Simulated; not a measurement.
## Structural relaxation of ThI4 (P2_1/c) (80 atoms)

How does ThI4 (P2_1/c) (80 atoms) relax, and what do bonds, charges and levels look like afterwards?

Method: Kohn-Sham DFT, PBE, norm-conserving pseudopotentials, plane waves.

**1. Starting point**

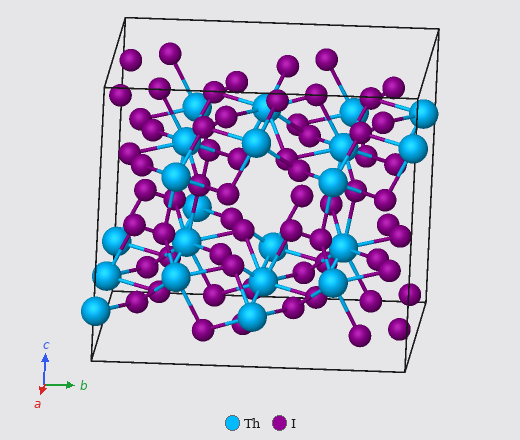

The cell as given, slightly off an axis (thorium blue, iodine purple). Bonds to atoms that aren't drawn are left out. Some periodic images of atoms are drawn too.

The cell holds 80 atoms: 16 Th and 64 I. Its edges and angles: a = 15.532 Å, b = 16.136 Å, c = 14.283 Å, α = 90.0°, β = 113.8°, γ = 90.0°. It derives from ThI4 (P2_1/c), repeated 2×2×1. ThI4, space group P2_1/c, structure from the Crystallography Open Database, 2 x 2 x 1 conventional cells; every coordinate displaced by a Gaussian of 0.01 Å.

Limits known from the start: Only the Γ point is sampled, in a cell whose shortest periodic width is 13 Å. No spin–orbit coupling is included, so levels derived from the heavy atoms are approximate.

**2. Single point at the start**

The forces at the start show how far the geometry lies from a minimum of this functional.

The input, input.yaml:

```yaml
crystal:
  lattice:
    - [15.532, 0.0, 0.0]
    - [0.0, 16.136, 0.0]
    - [-5.77152, 0.0, 13.06465]
  atoms:
    - { symbol: Th, position: [0.00202, 0.00669, 0.18257] }
    - { symbol: Th, position: [0.49616, 0.25733, 0.31666] }
    - { symbol: Th, position: [0.49753, 0.49234, 0.81715] }
    - { symbol: Th, position: [0.00203, 0.24212, 0.68277] }
    [... 70 atom lines left out ...]
    - { symbol: I, position: [0.61318, 0.65421, 0.90113] }
    - { symbol: I, position: [0.88632, 0.90439, 0.59658] }
    - { symbol: I, position: [0.57457, 0.68198, 0.15205] }
    - { symbol: I, position: [0.92361, 0.93127, 0.34886] }
    - { symbol: I, position: [0.9256, 0.81888, 0.84913] }
    - { symbol: I, position: [0.57405, 0.56762, 0.6521] }
kpoints:
  mp_grid: { grid: [1, 1, 1] }
hamiltonian:
  xc: pbe
  pseudopotentials: { kind: nc, accuracy: standard }
scf:
  occupations: { method: gaussian, width: 0.025 }
output:
  forces: true
```

Command:

```console
> dft run input.yaml --threads 8 --pin off --max-ram 15872MiB --backend cpu --events-out ev --progress --plain --runs-dir out
```

Wall time 2.3 min (8 threads of Arm Neoverse V1, shared host); peak memory 12 GiB.

Numbers from this run:

| Item | Value |
| --- | --- |
| free energy | -98154.1276 eV |
| free energy per atom | -1226.9266 eV/atom |
| SCF cycles | 16 |
| r.m.s. force component | 0.07738 eV/Å |
| longest force | 0.28 eV/Å |
| Fermi energy | 6.252 eV |

The r.m.s. force component of 0.077 eV/Å sets the starting point.

Length of the force by element:

| element | coordination | atoms | mean length of the force (eV/Å) | spread | least | most |
| --- | --- | --- | --- | --- | --- | --- |
| I | all | 64 | 0.104 | 0.0527 | 0.0153 | 0.266 |
| Th | all | 16 | 0.175 | 0.0704 | 0.0353 | 0.28 |

**3. Relaxation**

With the cell held, the atoms are moved downhill towards a nearby minimum.

Edit input.yaml of step 2 so:

```diff
@@ -16 +16,4 @@
   forces: true
+relax:
+  f_tol: 0.03
+  max_steps: 60
```

Elapsed: 5 min, on 8 threads; peak memory 12 GiB; 38 min of CPU time.

Relaxation path:

| step | energy less that of the first step (eV) | largest force component (eV/Å) |
| --- | --- | --- |
| 1 | 0.0000 | 0.2565 |
| 2 | -0.0667 | 0.1611 |
| 3 | -0.1017 | 0.0072 |
| 4 | -0.1017 | 0.0072 |

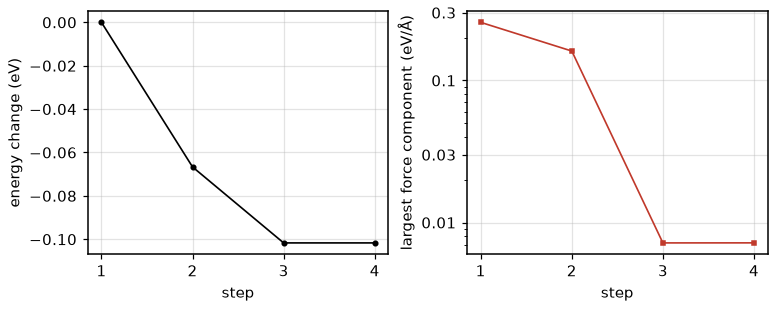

Energy and largest force along the relaxation.

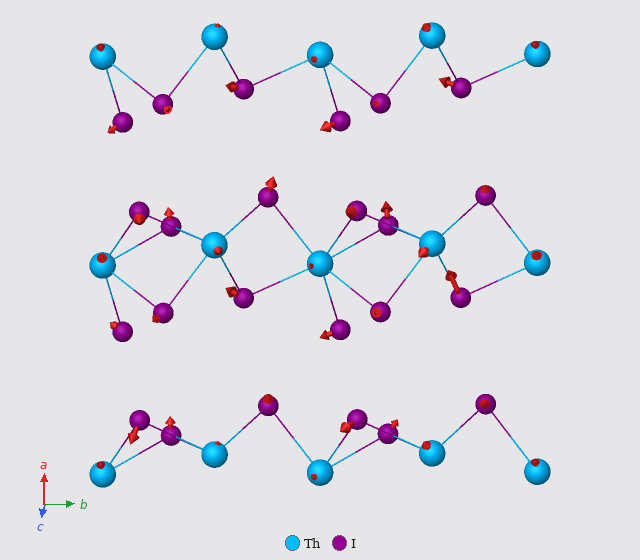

Displacements in the relaxation, exaggerated; the longest in the cell stands for 0.07 Å. Drawn is a slice 6 Å thick, seen along the normal of the ab plane.

The atoms that moved most (Å):

| atom | dx | dy | dz | length |
| --- | --- | --- | --- | --- |
| I39 | 0.043 | -0.018 | 0.059 | 0.075 |
| I37 | -0.032 | 0.029 | -0.033 | 0.054 |
| I78 | 0.039 | 0.031 | 0.022 | 0.054 |
| I58 | 0.021 | 0.016 | 0.047 | 0.054 |
| I38 | 0.020 | 0.015 | 0.045 | 0.052 |
| I73 | -0.046 | 0.013 | -0.010 | 0.049 |
| I48 | 0.036 | -0.028 | 0.016 | 0.049 |
| I57 | -0.008 | 0.029 | -0.035 | 0.046 |

The relaxation changed the energy by -1.27 meV/atom, and atoms moved by 0.032 Å r.m.s., 0.075 Å at most.

**4. Local order after relaxation**

Bonds before and after, by the cutoffs listed below:

| pair | bonds before | bonds after | mean before (Å) | mean after (Å) | spread before (Å) | spread after (Å) |
| --- | --- | --- | --- | --- | --- | --- |
| I-Th | 128 | 128 | 3.201 | 3.207 | 0.058 | 0.054 |

Density 6.00 g/cm³, 40.93 Å³ an atom.

g(r), total and by pair (bins of 0.2 Å):

| r (Å) | total | I-I | I-Th | Th-Th |
| --- | --- | --- | --- | --- |
| 3.10 | 2.62 | 0.00 | 8.20 | 0.00 |
| 3.30 | 2.46 | 0.00 | 7.70 | 0.00 |
| 3.50 | 0.00 | 0.00 | 0.00 | 0.00 |
| 3.70 | 1.40 | 2.19 | 0.00 | 0.00 |
| 3.90 | 3.23 | 5.04 | 0.00 | 0.00 |
| 4.10 | 1.93 | 3.01 | 0.00 | 0.00 |
| 4.30 | 0.71 | 1.10 | 0.00 | 0.00 |
| 4.50 | 0.49 | 0.25 | 0.00 | 8.15 |
| 4.70 | 0.31 | 0.48 | 0.00 | 0.00 |
| 4.90 | 0.54 | 0.84 | 0.00 | 0.00 |
| 5.10 | 0.38 | 0.40 | 0.00 | 3.04 |
| 5.30 | 0.46 | 0.36 | 0.70 | 0.00 |
| 5.50 | 1.51 | 1.01 | 2.69 | 0.00 |
| 5.70 | 0.41 | 0.33 | 0.62 | 0.00 |
| 5.90 | 0.93 | 1.15 | 0.60 | 0.00 |
| 6.10 | 2.01 | 2.06 | 2.17 | 0.00 |
| 6.30 | 0.90 | 0.90 | 1.01 | 0.00 |
| 6.50 | 0.47 | 0.48 | 0.49 | 0.00 |
| 6.70 | 1.31 | 0.91 | 2.27 | 0.00 |
| 6.90 | 0.82 | 0.64 | 1.29 | 0.00 |
| 7.10 | 0.97 | 0.70 | 1.62 | 0.00 |
| 7.30 | 1.04 | 1.24 | 0.76 | 0.00 |
| 7.50 | 1.15 | 1.35 | 0.71 | 1.46 |
| 7.70 | 1.31 | 1.88 | 0.00 | 2.69 |
| 7.90 | 0.97 | 0.70 | 1.62 | 0.00 |

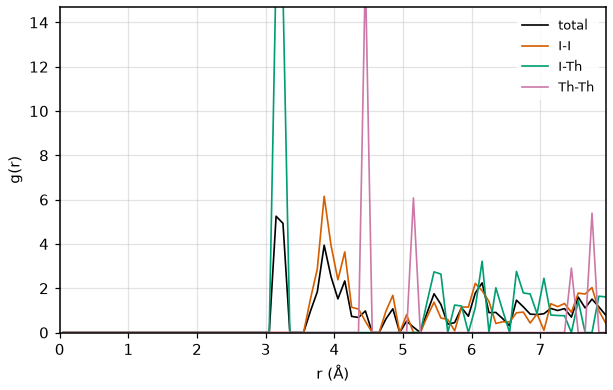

Pair distribution functions, with peaks cut at 14.

Bonds by pair of elements; cutoffs follow the first minimum of g(r), held within bounds set by covalent radii, and pairs that aren't listed don't count as bonded:

| pair A-B | cutoff (Å) | bonds | mean length (Å) | spread (Å) | shortest (Å) | B about A | A about B |
| --- | --- | --- | --- | --- | --- | --- | --- |
| I-Th | 4.04 | 128 | 3.21 | 0.054 | 3.14 | 2 | 8 |

How many atoms have how many bonded neighbours:

| element | mean | 2 | 8 |
| --- | --- | --- | --- |
| I | 2 | 64 | 0 |
| Th | 8 | 0 | 16 |

Bond angles (no mean is given where the spread exceeds 20°):

| angle | count | mean (°) | spread (°) |
| --- | --- | --- | --- |
| I-Th-I | 448 | - | - |
| Th-I-Th | 64 | 93.5 | 7.9 |

With the cutoffs above, all I atoms have 2 and all Th atoms have 8 bonded neighbours.

**5. Single point at the relaxed geometry**

One more single point at the end of the walk gives the fuller output and checks the residual forces.

The input, input.yaml:

```yaml
crystal:
  lattice:
    - [15.532, 0.0, 0.0]
    - [0.0, 16.136, 0.0]
    - [-5.77152, 0.0, 13.06465]
  atoms:
    - { symbol: Th, position: [0.00253, 0.00799, 0.1827] }
    - { symbol: Th, position: [0.49738, 0.25783, 0.31754] }
    - { symbol: Th, position: [0.49755, 0.49199, 0.81757] }
    - { symbol: Th, position: [0.00248, 0.24225, 0.68266] }
    [... 70 atom lines left out ...]
    - { symbol: I, position: [0.61601, 0.65407, 0.90273] }
    - { symbol: I, position: [0.88408, 0.90421, 0.59741] }
    - { symbol: I, position: [0.57315, 0.68312, 0.14952] }
    - { symbol: I, position: [0.92673, 0.9332, 0.35051] }
    - { symbol: I, position: [0.92692, 0.81692, 0.85061] }
    - { symbol: I, position: [0.57311, 0.56665, 0.64947] }
kpoints:
  mp_grid: { grid: [1, 1, 1] }
hamiltonian:
  xc: pbe
  pseudopotentials: { kind: nc, accuracy: standard }
scf:
  occupations: { method: gaussian, width: 0.025 }
output:
  forces: true
  stress: true
  populations: intrinsic
  dos:
    method: { smearing: { sigma: 0.08 } }
    de: 0.1
    projected: { site_lists: { I: [I], Th: [Th] } }
  eigenvalues: true
  write_density: true
  write_potential: true
  volumetric_format: npy
```

Run time: 3.2 min. Hardware: 8 threads; peak memory 12 GiB.

The run gave:

```yaml
free_energy: -98154.2293 eV
free_energy_per_atom: -1226.9279 eV/atom
scf_cycles: 14
pressure: 1.277 GPa
r_m_s_force_component: 0.00247 eV/Å
longest_force: 0.0077 eV/Å
fermi_energy: 6.243 eV
spacing_of_highest_filled_and_lowest_empty_level: 1.853 eV
```

Intrinsic-atomic-orbital charges by element:

| element | coordination | atoms | mean charge (e) | spread | least | most |
| --- | --- | --- | --- | --- | --- | --- |
| I | all | 64 | -0.0775 | 0.0196 | -0.107 | -0.0565 |
| Th | all | 16 | 0.310 | 2.0e-4 | 0.310 | 0.310 |

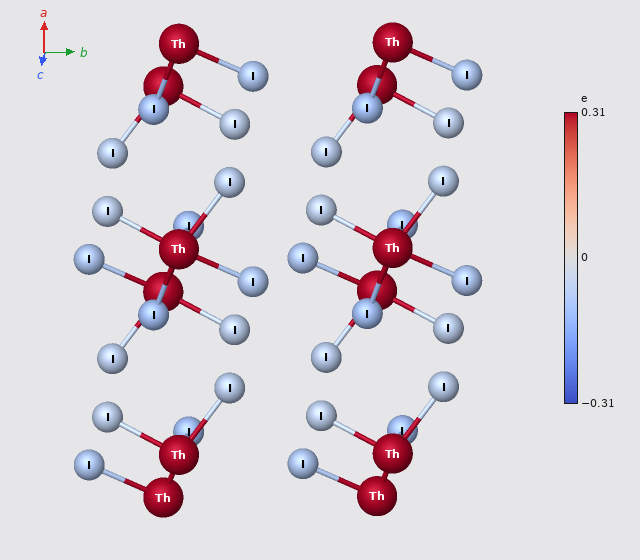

Atoms coloured by intrinsic-atomic-orbital charge. Drawn is a stretch of 14 Å of the 16 Å that the cell measures along b and a slice 6 Å thick, seen along the normal of the ab plane.

States in the cell by windows of 1 eV, zero at the Fermi level; the larger projections on atomic orbitals stand beside the total:

| from (eV) | to (eV) | total | I p | Th d |
| --- | --- | --- | --- | --- |
| -10 | -5 | 0.0 | 0.0 | 0.0 |
| -5 | -4 | 55.2 | 42.9 | 6.7 |
| -4 | -3 | 111.9 | 92.2 | 13.9 |
| -3 | -2 | 121.0 | 104.1 | 9.4 |
| -2 | -1 | 88.5 | 80.9 | 2.8 |
| -1 | 0 | 7.4 | 7.0 | 0.1 |
| 0 | 1 | 3.8 | 0.3 | 1.3 |

The curve was stored every 0.100 eV, coarse against its broadening of 0.08 eV, so these counts are rough.

Between -26 and -10 eV lie 224 more states.

The stored curve holds about 608 of the 800 electrons; the rest, give or take the few that broadening carries across the Fermi level, lie in deeper levels below its range.

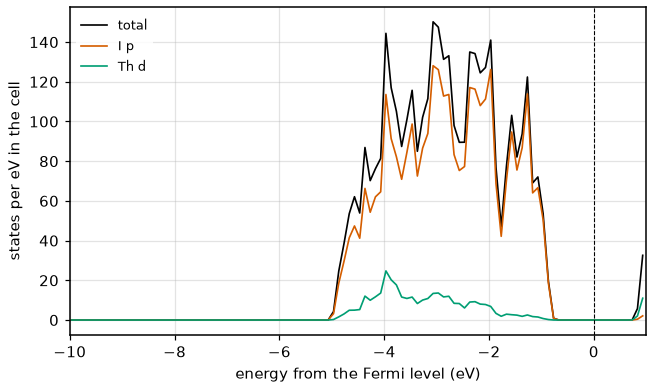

Total and projected density of states, with the broadening of the input.

The levels nearest the highest filled one (over half full), pooled over k-points and spins:

| level less the highest filled one (eV) | occupation |
| --- | --- |
| -0.167 | 2 |
| -0.156 | 2 |
| -0.0791 | 2 |
| -0.0278 | 2 |
| -0.0232 | 2 |
| 0 | 2 |
| 1.85 | 0 |
| 1.91 | 0 |
| 1.92 | 0 |
| 1.99 | 0 |
| 2.04 | 0 |
| 2.04 | 0 |

Mean intrinsic-atomic-orbital charges: I -0.08, Th +0.31 e. Charges this small depend on the projection, at times even in sign.

**6. Summary of results**

```yaml
energy_change_in_the_relaxation: -1.271 meV/atom
r_m_s_displacement: 0.032 Å
largest_displacement: 0.075 Å
free_energy_per_atom: -1226.9279 eV/atom
density: 6.002 g/cm³
pressure: 1.277 GPa
r_m_s_force_component: 0.00247 eV/Å
spacing_of_highest_filled_and_lowest_empty_level: 1.853 eV
wall_time_of_the_3_dft_runs: 11 min
```

In words: Relaxation lowers the energy by 1.27 meV/atom and moves atoms by 0.032 Å r.m.s.; the r.m.s. force component goes from 0.077 to 0.0025 eV/Å. By the final cutoffs no bond was broken or made. From the first step to the last the energy fell by 0.102 eV, and the largest move was 0.07 Å (I39). With the cutoffs above, all I atoms have 2 and all Th atoms have 8 bonded neighbours. The highest filled and lowest empty levels differ by 1.85 eV at Γ alone; the mesh holds the band edges only if they fold onto it, so the gap at this level can be narrower or closed.

[Logs are printed without paths, hosts, clocks, repeated set-up lines and the standing remarks that a program may print on its own settings, such as how far it seeks lower states.]

[Hosts, paths, dates, database ids (printed as entryN), source tags and the programs' standing remarks are cut or masked in the printed files.]
